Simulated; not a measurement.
# C2H6BN: single points with varied inputs

Aim: run C2H6BN under a spread of inputs, and see what each costs and gives.

The runs use an electronic-structure code, Gaussian basis; the settings change from run to run.

### Step 1. The molecule

The geometry comes from an earlier relaxation with PBE0-D4 in a triple-zeta def2 set; it is a stationary point, not always the lowest conformer.

SMILES `CC1BN1`, 10 atoms, charge 0, spin multiplicity 1.

Atoms are counted from 1 here; the program's logs count them from 0.

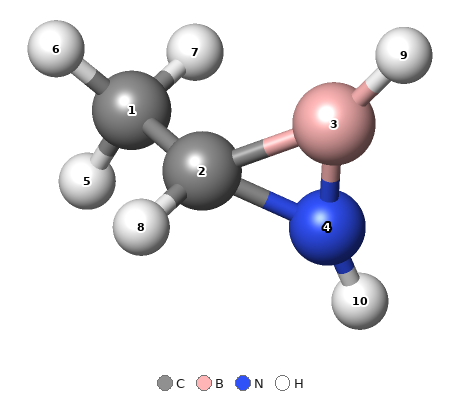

The structure; carbon grey, boron pink, nitrogen blue, hydrogen white; atoms are numbered from 1 in the order of the file.

### Step 2. wB97X/STO-3G

Input file in.yaml:

```yaml
crystal:
  periodic: [false, false, false]
  atoms:
    - {symbol: C, position_ang: [-0.871654, 0.715419, -0.584831]}
    - {symbol: C, position_ang: [-0.193874, -0.495063, 0.002501]}
    - {symbol: B, position_ang: [0.728779, -0.451646, 1.264223]}
    - {symbol: N, position_ang: [1.273091, -0.527900, 0.038373]}
    - {symbol: H, position_ang: [-0.847632, 0.709123, -1.680423]}
    - {symbol: H, position_ang: [-1.921734, 0.746365, -0.281041]}
    - {symbol: H, position_ang: [-0.397776, 1.639535, -0.244031]}
    - {symbol: H, position_ang: [-0.661122, -1.438795, -0.287790]}
    - {symbol: H, position_ang: [0.968584, -0.379493, 2.421423]}
    - {symbol: H, position_ang: [2.006439, -0.568748, -0.645405]}
basis:
  gaussian: {orbitals: STO-3G}
hamiltonian: {xc: {name: wB97X}}
output: {forces: true}
```

Run with:

```console
dft run in.yaml --threads 2 --pin off --events-out ev --progress --plain --max-ram 4352MiB
```

Log:

```text
Functional definition: wB97X
  name "wB97X"
  cite "Chai & Head-Gordon, J. Chem. Phys. 128, 084106 (2008) doi:10.1063/1.2834918"
  cite "Becke, J. Chem. Phys. 107, 8554 (1997) doi:10.1063/1.475007"
  parameter omega = 0.3/bohr
  parameter cx = 0.157706
  parameter cx1 = 0.726479
  parameter cx2 = 1.04760
  parameter cx3 = -5.70635
  parameter cx4 = 13.2794
  parameter css1 = -4.33879
  parameter css2 = 18.2308
  parameter css3 = -31.7430
  parameter css4 = 17.2901
  parameter cos1 = 2.37031
  parameter cos2 = -11.3995
  parameter cos3 = 6.58405
  parameter cos4 = -3.78132
  # The coefficients of nought are those of the uniform gas.
  exchange = spin_sum(e_x_unif_sr(omega)*poly(b97_u_x, 1 - cx, cx1, cx2, cx3, cx4)) + cx*exact_x_sr(omega)
      + exact_x_lr(omega)
  correlation = spin_sum(e_c_pw_same_spin*poly(b97_u_same, 1, css1, css2, css3, css4))
      + integral(e_c_pw_opposite_spin*poly(b97_u_opposite, 1, cos1, cos2, cos3, cos4))
356 factors; integrals over basis functions are off by at most 7.3e-5 eV
142 factors; integrals over basis functions are off by at most 1.7e-6 eV
mean field evaluation 1: about -4282.4517 eV, gradient 1.4e1 eV
mean field evaluation 2: about -4282.8805 eV, gradient 1.1e1 eV
mean field evaluation 4: about -4283.1875 eV, gradient 2.0e-1 eV
mean field evaluation 8: about -4283.0964 eV, gradient 5.7e-3 eV
mean field -4283.09640915 eV, -157.4008898491 hartree, gradient 3.5e-5 eV, S^2 0.000000; 0 other end points of the search recorded, 0 dependent functions left out
the calculation of the forces begins
reference -4283.09639007 eV, -157.4008891482 hartree; 15, 15 occupied and 11, 11 virtual orbitals, 356 factors
Total energy: -4283.09639007 eV, -157.4008891482 hartree
Atom 0 at    -0.871654     0.715419    -0.584831 Å, force    -0.503744     0.830134    -0.474060 eV/Å
Atom 1 at    -0.193874    -0.495063     0.002501 Å, force     0.129410    -0.661196     0.621461 eV/Å
Atom 2 at     0.728779    -0.451646     1.264223 Å, force     0.325912     0.092825     0.754705 eV/Å
Atom 3 at     1.273091    -0.527900     0.038373 Å, force    -0.728331     0.058688     1.170310 eV/Å
Atom 4 at    -0.847632     0.709123    -1.680423 Å, force     0.013353    -0.023101    -0.173971 eV/Å
Atom 5 at    -1.921734     0.746365    -0.281041 Å, force    -0.186662    -0.018059     0.078954 eV/Å
Atom 6 at    -0.397776     1.639535    -0.244031 Å, force     0.093768     0.158555     0.060263 eV/Å
Atom 7 at    -0.661122    -1.438795    -0.287790 Å, force    -0.255414    -0.305832    -0.199763 eV/Å
Atom 8 at     0.968584    -0.379493     2.421423 Å, force    -0.193195    -0.057730    -0.675169 eV/Å
Atom 9 at     2.006439    -0.568748    -0.645405 Å, force     1.304904    -0.074284    -1.162730 eV/Å
Dipole moment:     0.153189    -0.006852    -0.221276 e Å
```

It took 1.8 s on 2 threads of Arm Neoverse V1, shared host.

Largest force 1.749 eV/Å, dipole 1.29 D.

### Step 3. BHLYP/6-31G*

Options: multiplicity 3, D4 dispersion, the search for lower states set to off.

in.yaml, as its differences from that of step 2:

```diff
@@ -14,4 +14,6 @@
 basis:
-  gaussian: {orbitals: STO-3G}
-hamiltonian: {xc: {name: wB97X}}
+  gaussian: {orbitals: "6-31G*"}
+magnetization: {spin_polarized: true, initial_magnetization: 2}
+hamiltonian: {xc: {name: BHLYP}, dispersion: d4}
+scf: {lower_state_search: off}
 output: {forces: true}
```

Launched as before.

Log:

```text
Functional definition: BHLYP
  name "BHLYP"
  cite "Becke, J. Chem. Phys. 98, 1372 (1993) doi:10.1063/1.464304"
  cite "Becke, Phys. Rev. A 38, 3098 (1988) doi:10.1103/PhysRevA.38.3098"
  cite "Lee, Yang & Parr, Phys. Rev. B 37, 785 (1988) doi:10.1103/PhysRevB.37.785"
  parameter a = 0.5
  exchange = (1 - a)*b88_x + a*exact_x
  correlation = lyp_c
these checks for a lower state are left out or cut short: stability, starts, cluster_reference, orbital_swaps, neighbouring_geometries, increment
758 factors; integrals over basis functions are off by at most 1.0e-3 eV
mean field evaluation 1: about -4324.4718 eV, gradient 3.0e1 eV
mean field evaluation 2: about -4325.3503 eV, gradient 2.8e1 eV
mean field evaluation 4: about -4328.5874 eV, gradient 1.7e0 eV
mean field evaluation 8: about -4328.6491 eV, gradient 4.1e-1 eV
mean field evaluation 16: about -4328.9779 eV, gradient 4.9e-1 eV
mean field -4328.98143199 eV, -159.0871333366 hartree, gradient 3.2e-6 eV, S^2 2.012608; 0 other end points of the search recorded, 0 dependent functions left out
the calculation of the forces begins
reference -4328.98156425 eV, -159.0871381970 hartree; 16, 14 occupied and 56, 58 virtual orbitals, 758 factors
Total energy: -4329.14573969 eV, -159.0931715332 hartree
Atom 0 at    -0.871654     0.715419    -0.584831 Å, force     0.229709     0.591344    -0.945473 eV/Å
Atom 1 at    -0.193874    -0.495063     0.002501 Å, force     0.801561     0.067123     1.523237 eV/Å
Atom 2 at     0.728779    -0.451646     1.264223 Å, force    -3.899960     0.373709     8.379535 eV/Å
Atom 3 at     1.273091    -0.527900     0.038373 Å, force     2.218689    -0.692669    -8.381240 eV/Å
Atom 4 at    -0.847632     0.709123    -1.680423 Å, force    -0.118108     0.051629     0.088163 eV/Å
Atom 5 at    -1.921734     0.746365    -0.281041 Å, force     0.333677    -0.182035     0.099365 eV/Å
Atom 6 at    -0.397776     1.639535    -0.244031 Å, force    -0.128028    -0.278003     0.017217 eV/Å
Atom 7 at    -0.661122    -1.438795    -0.287790 Å, force     0.445895    -0.047074    -0.161174 eV/Å
Atom 8 at     0.968584    -0.379493     2.421423 Å, force    -0.005614    -0.059369    -0.367311 eV/Å
Atom 9 at     2.006439    -0.568748    -0.645405 Å, force     0.122179     0.175347    -0.252319 eV/Å
Dipole moment:     0.168514    -0.021621    -0.815382 e Å
Checks for a lower state left out: stability, starts, cluster_reference, orbital_swaps, neighbouring_geometries, increment
```

It took 2.3 s on 2 threads of Arm Neoverse V1, shared host.

Largest force 9.250 eV/Å, dipole 4.00 D, ⟨S²⟩ 2.013.

### Step 4. wB97X/STO-3G

Set apart from the defaults: the search for lower states set to light.

in.yaml, as its differences from that of step 3:

```diff
@@ -14,6 +14,4 @@
 basis:
-  gaussian: {orbitals: "6-31G*"}
-magnetization: {spin_polarized: true, initial_magnetization: 2}
-hamiltonian: {xc: {name: BHLYP}, dispersion: d4}
-scf: {lower_state_search: off}
-output: {forces: true}
+  gaussian: {orbitals: STO-3G}
+hamiltonian: {xc: {name: wB97X}}
+scf: {lower_state_search: light}
```

Same command.

Log:

```text
Functional definition: wB97X
  name "wB97X"
  cite "Chai & Head-Gordon, J. Chem. Phys. 128, 084106 (2008) doi:10.1063/1.2834918"
  cite "Becke, J. Chem. Phys. 107, 8554 (1997) doi:10.1063/1.475007"
  parameter omega = 0.3/bohr
  parameter cx = 0.157706
  parameter cx1 = 0.726479
  parameter cx2 = 1.04760
  parameter cx3 = -5.70635
  parameter cx4 = 13.2794
  parameter css1 = -4.33879
  parameter css2 = 18.2308
  parameter css3 = -31.7430
  parameter css4 = 17.2901
  parameter cos1 = 2.37031
  parameter cos2 = -11.3995
  parameter cos3 = 6.58405
  parameter cos4 = -3.78132
  # The coefficients of nought are those of the uniform gas.
  exchange = spin_sum(e_x_unif_sr(omega)*poly(b97_u_x, 1 - cx, cx1, cx2, cx3, cx4)) + cx*exact_x_sr(omega)
      + exact_x_lr(omega)
  correlation = spin_sum(e_c_pw_same_spin*poly(b97_u_same, 1, css1, css2, css3, css4))
      + integral(e_c_pw_opposite_spin*poly(b97_u_opposite, 1, cos1, cos2, cos3, cos4))
356 factors; integrals over basis functions are off by at most 7.3e-5 eV
142 factors; integrals over basis functions are off by at most 1.7e-6 eV
mean field evaluation 1: about -4282.4517 eV, gradient 1.4e1 eV
mean field evaluation 2: about -4282.8805 eV, gradient 1.1e1 eV
mean field evaluation 4: about -4283.1875 eV, gradient 2.0e-1 eV
mean field evaluation 8: about -4283.0964 eV, gradient 5.7e-3 eV
mean field -4283.09640915 eV, -157.4008898491 hartree, gradient 3.5e-5 eV, S^2 0.000000; 0 other end points of the search recorded, 0 dependent functions left out
reference -4283.09639007 eV, -157.4008891482 hartree; 15, 15 occupied and 11, 11 virtual orbitals, 356 factors
Total energy: -4283.09639007 eV, -157.4008891482 hartree
```

It took 1.4 s on 2 threads of Arm Neoverse V1, shared host.

### Step 5. revPBE/def2-SVPD

Set apart from the defaults: D4 dispersion.

in.yaml, as its differences from that of step 4:

```diff
@@ -14,4 +14,3 @@
 basis:
-  gaussian: {orbitals: STO-3G}
-hamiltonian: {xc: {name: wB97X}}
-scf: {lower_state_search: light}
+  gaussian: {orbitals: def2-SVPD}
+hamiltonian: {xc: {name: revPBE}, dispersion: d4}
```

Same command.

Log:

```text
Functional definition: revPBE
  name "revPBE"
  cite "Zhang & Yang, Phys. Rev. Lett. 80, 890 (1998) doi:10.1103/PhysRevLett.80.890"
  cite "Perdew, Burke & Ernzerhof, Phys. Rev. Lett. 77, 3865 (1996) doi:10.1103/PhysRevLett.77.3865"
  parameter kappa = 1.245
  parameter beta = 0.06672455060314922
  exchange = pbe_x(kappa = kappa, mu = beta*pi^2/3)
  correlation = pbe_c(beta = beta)
1056 factors; their error is unknown
mean field evaluation 1: about -4322.9996 eV, gradient 6.5e1 eV
mean field evaluation 2: about -4294.5277 eV, gradient 1.2e2 eV
mean field evaluation 4: about -4333.0222 eV, gradient 1.2e1 eV
mean field evaluation 8: about -4333.3297 eV, gradient 1.7e-1 eV
mean field evaluation 16: about -4333.2756 eV, gradient 1.5e-4 eV
mean field -4333.27561462 eV, -159.2449416377 hartree, gradient 2.1e-5 eV, S^2 0.000000; 0 other end points of the search recorded, 0 dependent functions left out
reference -4333.27567261 eV, -159.2449437686 hartree; 15, 15 occupied and 113, 113 virtual orbitals, 1056 factors
Total energy: -4333.81002670 eV, -159.2645809194 hartree
```

It took 1.8 s on 2 threads of Arm Neoverse V1, shared host.

### Step 6. B3LYP5/aug-cc-pVDZ

in.yaml, as its differences from that of step 5:

```diff
@@ -14,3 +14,4 @@
 basis:
-  gaussian: {orbitals: def2-SVPD}
-hamiltonian: {xc: {name: revPBE}, dispersion: d4}
+  gaussian: {orbitals: aug-cc-pVDZ}
+hamiltonian: {xc: {name: B3LYP5}}
+output: {forces: true}
```

The command is unchanged.

Log:

```text
Functional definition: B3LYP5
  name "B3LYP5"
  cite "Stephens, Devlin, Chabalowski & Frisch, J. Phys. Chem. 98, 11623 (1994) doi:10.1021/j100096a001"
  cite "Becke, Phys. Rev. A 38, 3098 (1988) doi:10.1103/PhysRevA.38.3098"
  cite "Lee, Yang & Parr, Phys. Rev. B 37, 785 (1988) doi:10.1103/PhysRevB.37.785"
  cite "Vosko, Wilk & Nusair, Can. J. Phys. 58, 1200 (1980) doi:10.1139/p80-159"
  parameter a0 = 0.2
  parameter ax = 0.72
  parameter ac = 0.81
  exchange = (1 - a0 - ax)*slater_x + ax*b88_x + a0*exact_x
  correlation = (1 - ac)*vwn5_c + ac*lyp_c
1279 factors; their error is unknown
mean field evaluation 1: about -4322.1576 eV, gradient 7.4e1 eV
mean field evaluation 2: about -4299.0378 eV, gradient 1.2e2 eV
mean field evaluation 4: about -4334.7696 eV, gradient 1.0e1 eV
mean field evaluation 8: about -4334.9851 eV, gradient 3.1e-1 eV
mean field evaluation 16: about -4334.9853 eV, gradient 2.2e-5 eV
mean field -4334.98531867 eV, -159.3077721025 hartree, gradient 2.2e-5 eV, S^2 0.000000; 0 other end points of the search recorded, 0 dependent functions left out
the calculation of the forces begins
reference -4334.98566981 eV, -159.3077850067 hartree; 15, 15 occupied and 131, 131 virtual orbitals, 1279 factors
Total energy: -4334.98566981 eV, -159.3077850067 hartree
Atom 0 at    -0.871654     0.715419    -0.584831 Å, force    -0.059349     0.086600    -0.060408 eV/Å
Atom 1 at    -0.193874    -0.495063     0.002501 Å, force    -0.336187    -0.065712    -0.006853 eV/Å
Atom 2 at     0.728779    -0.451646     1.264223 Å, force     0.033614     0.008997     0.521031 eV/Å
Atom 3 at     1.273091    -0.527900     0.038373 Å, force     0.357151    -0.034059    -0.136168 eV/Å
Atom 4 at    -0.847632     0.709123    -1.680423 Å, force    -0.003672     0.006306    -0.247765 eV/Å
Atom 5 at    -1.921734     0.746365    -0.281041 Å, force    -0.244407     0.007771     0.063739 eV/Å
Atom 6 at    -0.397776     1.639535    -0.244031 Å, force     0.096193     0.205537     0.069019 eV/Å
Atom 7 at    -0.661122    -1.438795    -0.287790 Å, force    -0.110818    -0.201756    -0.069377 eV/Å
Atom 8 at     0.968584    -0.379493     2.421423 Å, force     0.011386     0.001858     0.061043 eV/Å
Atom 9 at     2.006439    -0.568748    -0.645405 Å, force     0.256088    -0.015542    -0.194260 eV/Å
Dipole moment:     0.112644    -0.011868    -0.178818 e Å
```

It took 4 s on 2 threads of Arm Neoverse V1, shared host; peak memory 0.31 GiB.

Largest force 0.522 eV/Å, dipole 1.02 D.

### Step 7. wB97/6-31G*

Set apart from the defaults: atoms shaken by 0.15 Å, a grid of angular degree 23.

Input file in.yaml:

```yaml
crystal:
  periodic: [false, false, false]
  atoms:
    - {symbol: C, position_ang: [-1.095935, 1.040977, -0.694855]}
    - {symbol: C, position_ang: [-0.269523, -0.390788, -0.118290]}
    - {symbol: B, position_ang: [0.581715, -0.527064, 1.108391]}
    - {symbol: N, position_ang: [1.465960, -0.649710, 0.250581]}
    - {symbol: H, position_ang: [-0.917700, 0.502966, -1.645658]}
    - {symbol: H, position_ang: [-1.924293, 0.831492, -0.247002]}
    - {symbol: H, position_ang: [-0.353238, 1.577893, -0.329651]}
    - {symbol: H, position_ang: [-0.557786, -1.624220, -0.077983]}
    - {symbol: H, position_ang: [0.806844, -0.410445, 2.445121]}
    - {symbol: H, position_ang: [1.829708, -0.475640, -0.693761]}
basis:
  gaussian: {orbitals: "6-31G*", final_grid: {core_spheres: 8, valence_spheres: 7, degree: 23}}
hamiltonian: {xc: {name: wB97}}
output: {forces: true}
```

The command is unchanged.

Log:

```text
Functional definition: wB97
  name "wB97"
  cite "Chai & Head-Gordon, J. Chem. Phys. 128, 084106 (2008) doi:10.1063/1.2834918"
  cite "Becke, J. Chem. Phys. 107, 8554 (1997) doi:10.1063/1.475007"
  parameter omega = 0.4/bohr
  parameter cx1 = 1.13116
  parameter cx2 = -2.74915
  parameter cx3 = 12.0900
  parameter cx4 = -5.71642
  parameter css1 = -2.55352
  parameter css2 = 11.8926
  parameter css3 = -26.9452
  parameter css4 = 17.0927
  parameter cos1 = 3.99051
  parameter cos2 = -17.0066
  parameter cos3 = 1.07292
  parameter cos4 = 8.88211
  # The coefficients of nought are those of the uniform gas.
  exchange = spin_sum(e_x_unif_sr(omega)*poly(b97_u_x, 1, cx1, cx2, cx3, cx4)) + exact_x_lr(omega)
  correlation = spin_sum(e_c_pw_same_spin*poly(b97_u_same, 1, css1, css2, css3, css4))
      + integral(e_c_pw_opposite_spin*poly(b97_u_opposite, 1, cos1, cos2, cos3, cos4))
919 factors; their error is unknown
292 factors; integrals over basis functions are off by at most 1.5e-5 eV
mean field evaluation 1: about -4327.1912 eV, gradient 4.1e1 eV
mean field evaluation 2: about -4327.3307 eV, gradient 4.2e1 eV
mean field evaluation 4: about -4330.8912 eV, gradient 1.8e0 eV
mean field evaluation 8: about -4330.9043 eV, gradient 7.1e-2 eV
mean field evaluation 16: about -4330.8432 eV, gradient 7.6e-5 eV
mean field -4330.84321262 eV, -159.1555525130 hartree, gradient 2.4e-5 eV, S^2 0.000000; 0 other end points of the search recorded, 0 dependent functions left out
the calculation of the forces begins
reference -4330.84320751 eV, -159.1555523250 hartree; 15, 15 occupied and 57, 57 virtual orbitals, 919 factors
Total energy: -4330.84320751 eV, -159.1555523250 hartree
Atom 0 at    -1.095935     1.040977    -0.694855 Å, force     5.596240    -7.916645    -4.074100 eV/Å
Atom 1 at    -0.269523    -0.390788    -0.118290 Å, force    -0.352065    -3.867562     2.276743 eV/Å
Atom 2 at     0.581715    -0.527064     1.108391 Å, force    -3.958064     2.085138    10.208467 eV/Å
Atom 3 at     1.465960    -0.649710     0.250581 Å, force     3.701992     0.746891    -9.045639 eV/Å
Atom 4 at    -0.917700     0.502966    -1.645658 Å, force    -1.047521     2.217940    -0.784071 eV/Å
Atom 5 at    -1.924293     0.831492    -0.247002 Å, force    -5.859973    -0.268917     2.881895 eV/Å
Atom 6 at    -0.353238     1.577893    -0.329651 Å, force     2.848725     4.205543     1.352392 eV/Å
Atom 7 at    -0.557786    -1.624220    -0.077983 Å, force    -0.297409     3.816519    -1.640958 eV/Å
Atom 8 at     0.806844    -0.410445     2.445121 Å, force    -0.953383    -0.421691    -2.349855 eV/Å
Atom 9 at     1.829708    -0.475640    -0.693761 Å, force     0.321458    -0.597216     1.175126 eV/Å
Dipole moment:    -0.098834     0.085023    -0.428701 e Å
```

Wall time 1.1 s (2 threads of Arm Neoverse V1, shared host).

Largest force 11.146 eV/Å, dipole 2.15 D.

### Step 8. B3LYP/aug-cc-pVTZ

This run has unrestricted orbitals, atoms shaken by 0.15 Å.

Input file in.yaml:

```yaml
crystal:
  periodic: [false, false, false]
  atoms:
    - {symbol: C, position_ang: [-0.985620, 0.654216, -0.527598]}
    - {symbol: C, position_ang: [-0.138567, -0.287534, 0.034736]}
    - {symbol: B, position_ang: [0.710820, -0.697278, 1.190560]}
    - {symbol: N, position_ang: [1.268968, -0.473213, 0.171110]}
    - {symbol: H, position_ang: [-0.964204, 0.764910, -1.471091]}
    - {symbol: H, position_ang: [-1.940194, 0.806278, -0.322094]}
    - {symbol: H, position_ang: [-0.590911, 1.547924, -0.034701]}
    - {symbol: H, position_ang: [-0.736689, -1.392995, -0.169857]}
    - {symbol: H, position_ang: [0.983137, -0.384981, 2.188746]}
    - {symbol: H, position_ang: [1.985637, -0.534569, -0.544655]}
basis:
  gaussian: {orbitals: aug-cc-pVTZ}
magnetization: {spin_polarized: true, initial_magnetization: 0}
hamiltonian: {xc: {name: B3LYP}}
output: {forces: true}
```

The command is unchanged.

Log:

```text
Functional definition: B3LYP
  name "B3LYP"
  cite "Stephens, Devlin, Chabalowski & Frisch, J. Phys. Chem. 98, 11623 (1994) doi:10.1021/j100096a001"
  cite "Becke, Phys. Rev. A 38, 3098 (1988) doi:10.1103/PhysRevA.38.3098"
  cite "Lee, Yang & Parr, Phys. Rev. B 37, 785 (1988) doi:10.1103/PhysRevB.37.785"
  cite "Vosko, Wilk & Nusair, Can. J. Phys. 58, 1200 (1980) doi:10.1139/p80-159"
  parameter a0 = 0.2
  parameter ax = 0.72
  parameter ac = 0.81
  exchange = (1 - a0 - ax)*slater_x + ax*b88_x + a0*exact_x
  correlation = (1 - ac)*vwn_rpa_c + ac*lyp_c
1218 factors; their error is unknown
mean field evaluation 1: about -4318.8431 eV, gradient 6.2e1 eV
mean field evaluation 2: about -4294.7133 eV, gradient 9.2e1 eV
mean field evaluation 4: about -4335.0799 eV, gradient 6.5e0 eV
mean field evaluation 8: about -4335.2243 eV, gradient 3.0e-1 eV
mean field evaluation 16: about -4335.2245 eV, gradient 2.7e-5 eV
mean field -4335.22451750 eV, -159.3165624974 hartree, gradient 2.9e-5 eV, S^2 0.000000; 0 other end points of the search recorded, 0 dependent functions left out
the calculation of the forces begins
reference -4335.22482972 eV, -159.3165739714 hartree; 15, 15 occupied and 307, 307 virtual orbitals, 1218 factors
Total energy: -4335.22482972 eV, -159.3165739714 hartree
Atom 0 at    -0.985620     0.654216    -0.527598 Å, force     3.334921     4.186091     4.805189 eV/Å
Atom 1 at    -0.138567    -0.287534     0.034736 Å, force    -3.293408    -9.051475     0.408314 eV/Å
Atom 2 at     0.710820    -0.697278     1.190560 Å, force    -5.370173     0.288364    10.070208 eV/Å
Atom 3 at     1.268968    -0.473213     0.171110 Å, force     6.938075     1.931303   -13.326249 eV/Å
Atom 4 at    -0.964204     0.764910    -1.471091 Å, force     0.809836     0.681810    -7.071739 eV/Å
Atom 5 at    -1.940194     0.806278    -0.322094 Å, force    -4.508445    -0.849033     1.868482 eV/Å
Atom 6 at    -0.590911     1.547924    -0.034701 Å, force     0.062867     1.307101    -0.734013 eV/Å
Atom 7 at    -0.736689    -1.392995    -0.169857 Å, force     1.621761     1.912033    -0.291423 eV/Å
Atom 8 at     0.983137    -0.384981     2.188746 Å, force     0.491429    -0.482225     3.742577 eV/Å
Atom 9 at     1.985637    -0.534569    -0.544655 Å, force    -0.086862     0.076032     0.528653 eV/Å
Dipole moment:     0.178438     0.000760    -0.217403 e Å
```

It took 18 s on 2 threads of Arm Neoverse V1, shared host; peak memory 1.1 GiB.

Largest force 15.148 eV/Å, dipole 1.35 D, ⟨S²⟩ 0.000.

(Continued in part 2 of 2.)
